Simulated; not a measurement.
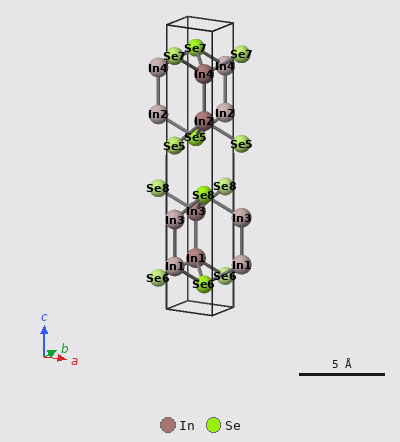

**Figure 1.** The structure as given in the input (ball-and-stick view of the cell of the calculation, seen slightly off an axis; neighbours outside the cell are drawn fainter; atoms are numbered from 1 in the order of the input). An atom can appear more than once, as a periodic image. Near neighbours in the periodic cell (some may lie outside the picture): In has 1 In at 2.81 Å and 3 Se at 2.67 Å; Se has 3 In at 2.67 Å.

**Single-point calculation of InSe**

InSe (P6₃/mmc, 8 atoms in the cell), computed with DFT, PBE, dispersion d3bj, plane waves, PAW, no spin polarisation.

The structure derives from an entry of the Crystallography Open Database. Figures and captions count atoms from 1; the log counts them from 0 in places.

### Input
```yaml
crystal:
  lattice:
    - [4.0605428577, 0.0, 0.0]
    - [-2.0302714289, 3.516533268, 0.0]
    - [0.0, 0.0, 17.0214404523]
  atoms:
    - { symbol: In, position: [0.3333333333, 0.6666666667, 0.1675954858] }
    - { symbol: In, position: [0.6666666667, 0.3333333333, 0.6675954858] }
    - { symbol: In, position: [0.3333333333, 0.6666666667, 0.3324045142] }
    - { symbol: In, position: [0.6666666667, 0.3333333333, 0.8324045142] }
    - { symbol: Se, position: [0.3333333333, 0.6666666667, 0.5924915567] }
    - { symbol: Se, position: [0.6666666667, 0.3333333333, 0.0924915567] }
    - { symbol: Se, position: [0.3333333333, 0.6666666667, 0.9075084433] }
    - { symbol: Se, position: [0.6666666667, 0.3333333333, 0.4075084433] }
kpoints:
  mp_grid: { grid: [12, 12, 2] }
hamiltonian:
  xc: pbe
  dispersion: d3bj
scf:
  occupations: { method: tetrahedron }
output:
  forces: true
  eigenvalues: true
  stress: true
accuracy: high
```

Machine: 2 threads of Intel Xeon @ 2.50GHz (Skylake/Cascade Lake), 189 GiB of memory available, shared host.

Launch command:
```bash
dft run input.yaml --threads 2 --pin off --max-ram 5120MiB --backend cpu --events-out ev --progress --plain --runs-dir out
```

### Output
```
Warning: output.forces, output.stress, relax.cell or npt_langevin: where a Kohn–Sham band that disperses or a degenerate level is filled in part under the method tetrahedron, the forces or the stress that this run publishes need not agree with its energy (scf.occupations.method in the input reference, under Limitations); prefer a smearing scheme for the forces or the stress
Engine: dft, x86_64-unknown-linux-gnu
Pseudopotentials: kind: paw
Pseudopotential: In, paw, valence charge 13, recommended cutoff 420 eV (normal), In.paw
Pseudopotential: Se, paw, valence charge 16, recommended cutoff 420 eV (normal), Se.paw
Functional definition: PBE
  parameter kappa = 0.804
  parameter beta = 0.06672455060314922
  exchange = pbe_x(kappa = kappa, mu = beta*pi^2/3)
  correlation = pbe_c(beta = beta)
Crystal: 8 atoms, lattice volume = 243.050 Å³
Basis set: ecut = 420 eV, 4761 PW (Γ), exchange–correlation on 64×64×256 points (8 copies of the dense FFT grid, shifted against one another)
Bands: 70, of which v1, the nominal top of the filled ones, is band 58 counted from 1 (57 counted from 0)
Symmetry: 24 space group operations
Space group: P63/mmc (ITA 194), of the structure as read, at distance tolerance 6.2e-5 Å
k-points: 38 of 288
Non-local potential: In, projectors of the file, l = 0: 2, l = 1: 2, l = 2: 2, l = 3: 2
Non-local potential: Se, projectors of the file, l = 0: 2, l = 1: 2, l = 2: 3, l = 3: 1
PAW form: soft (Blöchl's): semilocal exchange-correlation on the pseudo side does not see the compensation charge
PAW one-centre angular grid: In, 590 points (default); XC on 64 Gauss nodes
PAW one-centre angular grid: Se, 590 points (default); XC on 64 Gauss nodes
Initial density: superposition of atomic densities (neutral atoms: chi_scale 0, normalization atom), corrected by the library's trained network
Initial wavefunctions: pseudopotential atomic-orbital guess
Functional: x = pbe(κ = 0.804, μ = 0.2195149727645171), c = pbe(β = 0.06672455060314922)
SCF iter   1: F=—  HF=-44274.141901 eV  |F-HF|=—  |Δ(HF+E_count)|=         —  Δρ=1.54e-3  dr2=1.33e-2  ethr=1.77e-3  ⟨swp⟩=6.2  Hψ=10178  notcnv=0  defer=3
preconditioner: auto → Resta (q_TF=auto, 2.412 Å⁻¹)  ε∞=3.2  [insulator: Δε(μ)=0.344 eV  Ē_g=13.859 eV  n_scr=66 (ndim 8)  ℏωp=20.8 eV  f_vac=0.101  ε∞_Penn≈3.2]
SCF iter   2: F=—  HF=-44274.136885 eV  |F-HF|=—  |Δ(HF+E_count)|=   5.02e-3  Δρ=6.66e-4  dr2=1.04e-3  ethr=1.14e-5  ⟨swp⟩=2.8  Hψ=4789  notcnv=0  defer=287
SCF iter   3: F=—  HF=-44274.137052 eV  |F-HF|=—  |Δ(HF+E_count)|=   1.67e-4  Δρ=3.42e-4  dr2=2.78e-4  ethr=8.96e-7  ⟨swp⟩=3.2  Hψ=4756  notcnv=0  defer=287
SCF iter   4: F=—  HF=-44274.137251 eV  |F-HF|=—  |Δ(HF+E_count)|=   1.99e-4  Δρ=6.67e-5  dr2=1.08e-5  ethr=2.40e-7  ⟨swp⟩=2.1  Hψ=3251  notcnv=0  defer=287
SCF iter   5: F=—  HF=-44274.137310 eV  |F-HF|=—  |Δ(HF+E_count)|=   5.84e-5  Δρ=2.00e-5  dr2=1.65e-6  ethr=9.35e-9  ⟨swp⟩=3.0  Hψ=4871  notcnv=0  defer=287
SCF iter   6: F=—  HF=-44274.137311 eV  |F-HF|=—  |Δ(HF+E_count)|=   8.91e-7  Δρ=7.70e-6  dr2=1.85e-7  ethr=1.43e-9  ⟨swp⟩=2.3  Hψ=4772  notcnv=0  defer=287
iter 7 met the thresholds in force, and the SCF goes on for the forces or the stress (scf.convergence.dr2_threshold)
SCF iter   7: F=-44274.137311 eV  HF=-44274.137311 eV  |F-HF|=9.78e-9  |Δ(HF+E_count)|=   3.20e-7  Δρ=2.06e-6  dr2=9.07e-9  ethr=8.62e-11  ⟨swp⟩=6.8  Hψ=10009  notcnv=0
SCF iter   8: F=—  HF=-44274.137311 eV  |F-HF|=—  |Δ(HF+E_count)|=   1.21e-8  Δρ=6.29e-7  dr2=1.50e-9  ethr=7.82e-12  ⟨swp⟩=4.0  Hψ=4286  notcnv=0  defer=287
SCF iter   9: F=-44274.137311 eV  HF=-44274.137311 eV  |F-HF|=1.82e-10  |Δ(HF+E_count)|=   1.59e-9  Δρ=1.45e-7  dr2=6.69e-11  ethr=1.00e-12  ⟨swp⟩=3.0  Hψ=10897  notcnv=0
SCF 1 converged in 9 iterations: F = -44274.137311 eV  dr2 = 6.69e-11
  greatest PAW one-centre occupation: 1.000 electrons in one spin orbital (limit 2), on the Se atom at site 7 (counted from 0), in its partial waves of l = 2
```

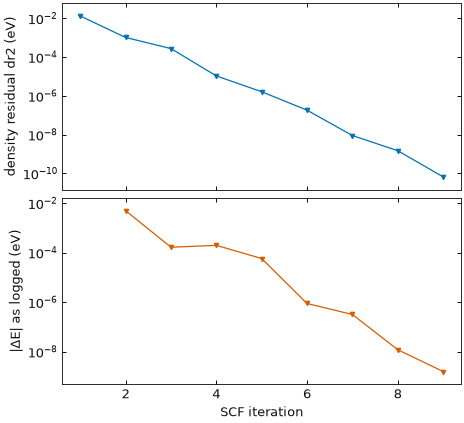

**Figure 2.** Convergence of the self-consistent field: density residual dr2 and size of the energy change against the SCF iteration. The residual falls at every step.

```
SCF converged after 9 iterations
Stability not checked: this state was not tested for a lower state beside it, because cold or Methfessel-Paxton smearing, or corrected tetrahedra, fill the levels in a way that the test cannot read (fill_not_monotonic; see scf.lower_state_search)
Free energy (F): -44274.137311 eV
Harris-Foulkes:  -44274.137311 eV  (|F-HF|=1.82e-10)
Internal energy: -44274.137311 eV  (E = F + TS)
E sigma→0 (E₀):  -44274.137311 eV
Fermi energy:    6.773898 eV
--- Per-component energies (eV) ---
  E_band       = -1874.426187
  E_kinetic    = 1443.150516
  E_local      = -16070.167348  (includes V_loc(G=0)·N_el)
  E_nonlocal   = -914.074018
  E_hartree    = 7396.450446
  E_xc         = -1276.456132
  E_vxc        = -787.630691  (∫ρ·V_xc dr)
  E_paw        = -24265.467237  (= ΣΔE_a)
  E_vpaw       = -338.603367  (= ΣTr[D̂ρ^β])
  E_aug_tail   = -0.002302  (compensation charges beyond the density's cutoff)
  E_ewald      = -10585.274163
  E_disp       = -2.297073  (pairwise vdW)
  E_smearing   = -0.000000  (= −TS)
  E_closure    = -0.000000  (closes the sum)
  Σ components = -44274.137311   (vs F -44274.137311, Δ=0.00e0)
--- Forces (eV/Å), atoms counted from 1 ---
  atom   1  In     0.00000000    -0.00000000    -0.00661090
  atom   2  In     0.00000000     0.00000000    -0.00661090
  atom   3  In     0.00000000    -0.00000000     0.00661090
  atom   4  In     0.00000000     0.00000000     0.00661090
  atom   5  Se     0.00000000    -0.00000000     0.00538408
  atom   6  Se    -0.00000000     0.00000000     0.00538408
  atom   7  Se     0.00000000    -0.00000000    -0.00538408
  atom   8  Se    -0.00000000     0.00000000    -0.00538408
  max |Σ_I F_I| component: 3.01e-17 eV/Å
--- Stress (GPa, compression-positive) ---
       -0.727097      -0.000000       0.000000
       -0.000000      -0.727097       0.000000
        0.000000       0.000000      -0.612144
  P = ⅓ Tr σ = -0.6888 GPa (-6.888 kbar)
--- Band table (eV; the first three rows and the last of 38) ---
  k-point 0: bands = ["-40.6123", "-40.6123", "-40.6123", "-40.6123", "-40.6122", "-40.6122", "-40.6122", "-40.6122", "-40.5825", "-40.5825", "-40.5825", "-40.5825", "-40.5823", "-40.5823", "-40.5823", "-40.5823", "-40.5715", "-40.5715", "-40.5715", "-40.5715", "-7.9597", "-7.9591", "-7.7782", "-7.7782", "-7.7779", "-7.7779", "-7.6970", "-7.6970", "-7.6969", "-7.6969", "-7.6902", "-7.6902", "-7.6902", "-7.6902", "-7.5196", "-7.5196", "-7.5194", "-7.5194", "-7.4910", "-7.4877", "-6.5510", "-6.4278", "-6.3270", "-6.1937", "0.6192", "0.9025", "2.6578", "3.4030", "5.3701", "5.4317", "5.4317", "5.5033", "5.5033", "5.5965", "5.5965", "5.6720", "5.6720", "6.7739", "7.1225", "8.3686", "8.8469", "8.8469", "10.9594", "10.9594", "11.0789", "11.0789", "11.9870", "12.1691", "12.1691", "12.3970"]
  k-point 1: bands = ["-40.6123", "-40.6123", "-40.6123", "-40.6123", "-40.6122", "-40.6122", "-40.6122", "-40.6122", "-40.5825", "-40.5825", "-40.5825", "-40.5825", "-40.5823", "-40.5823", "-40.5823", "-40.5823", "-40.5715", "-40.5715", "-40.5715", "-40.5715", "-7.9594", "-7.9594", "-7.7780", "-7.7780", "-7.7780", "-7.7780", "-7.6970", "-7.6970", "-7.6970", "-7.6970", "-7.6902", "-7.6902", "-7.6902", "-7.6902", "-7.5195", "-7.5195", "-7.5195", "-7.5195", "-7.4893", "-7.4893", "-6.5059", "-6.5059", "-6.2439", "-6.2439", "0.7463", "0.7463", "3.0077", "3.0077", "5.4598", "5.4598", "5.4598", "5.4598", "5.6420", "5.6420", "5.6420", "5.6420", "5.9219", "5.9219", "7.9145", "7.9145", "8.8550", "8.8550", "11.0145", "11.0145", "11.0145", "11.0145", "12.2865", "12.2865", "12.2865", "12.2865"]
  k-point 2: bands = ["-40.6123", "-40.6123", "-40.6122", "-40.6122", "-40.6122", "-40.6122", "-40.6122", "-40.6122", "-40.5825", "-40.5825", "-40.5825", "-40.5825", "-40.5823", "-40.5823", "-40.5823", "-40.5823", "-40.5715", "-40.5715", "-40.5715", "-40.5715", "-7.9592", "-7.9586", "-7.8013", "-7.7989", "-7.7772", "-7.7769", "-7.7237", "-7.7211", "-7.6925", "-7.6924", "-7.6920", "-7.6919", "-7.6870", "-7.6870", "-7.5395", "-7.5375", "-7.5201", "-7.5200", "-7.4635", "-7.4632", "-6.4811", "-6.3618", "-6.2628", "-6.1333", "0.6642", "0.9222", "2.6858", "3.2892", "4.9429", "5.1058", "5.1206", "5.3297", "5.3415", "5.4220", "5.5194", "5.6056", "5.6925", "6.7261", "7.6273", "8.5644", "9.1849", "9.2135", "10.5740", "10.7516", "11.0395", "11.1404", "11.7940", "12.0833", "12.1405", "12.3190"]
  k-point 37: bands = ["-40.6121", "-40.6121", "-40.6121", "-40.6121", "-40.6121", "-40.6121", "-40.6121", "-40.6121", "-40.5825", "-40.5825", "-40.5824", "-40.5824", "-40.5824", "-40.5824", "-40.5823", "-40.5823", "-40.5714", "-40.5714", "-40.5714", "-40.5714", "-8.0599", "-8.0599", "-7.9682", "-7.9682", "-7.9024", "-7.9024", "-7.7963", "-7.7963", "-7.6900", "-7.6900", "-7.6539", "-7.6539", "-7.6424", "-7.6424", "-7.5517", "-7.5517", "-7.5509", "-7.5509", "-7.3580", "-7.3580", "-5.2291", "-5.2291", "-5.1695", "-5.1695", "0.6764", "0.6764", "1.4553", "1.4553", "2.9493", "2.9493", "3.3638", "3.3638", "4.3080", "4.3080", "4.5078", "4.5078", "5.2515", "5.2515", "8.6216", "8.6216", "9.0524", "9.0524", "10.2049", "10.2049", "11.1523", "11.1523", "12.3301", "12.3301", "13.2722", "13.2722"]
```

### Results in brief

- outcome: converged
- space group (tolerance 0.01 Å): P6₃/mmc (194)
- electrons treated: 116
- free energy: −44274.1373 eV
- Fermi energy: 6.774 eV
- gap on the k-point mesh: 0.35 eV
- pressure: −0.69 GPa
- largest force (length of the vector): 0.007 eV/Å
- wall time: 45 s (CPU time 67 s)
- peak memory: 0.84 GiB

### Notes

Settings chosen away from the usual ones: accuracy set to high; scf.occupations.width removed; scf.occupations.method set to tetrahedron (from gaussian); basis.ecutwfc removed.
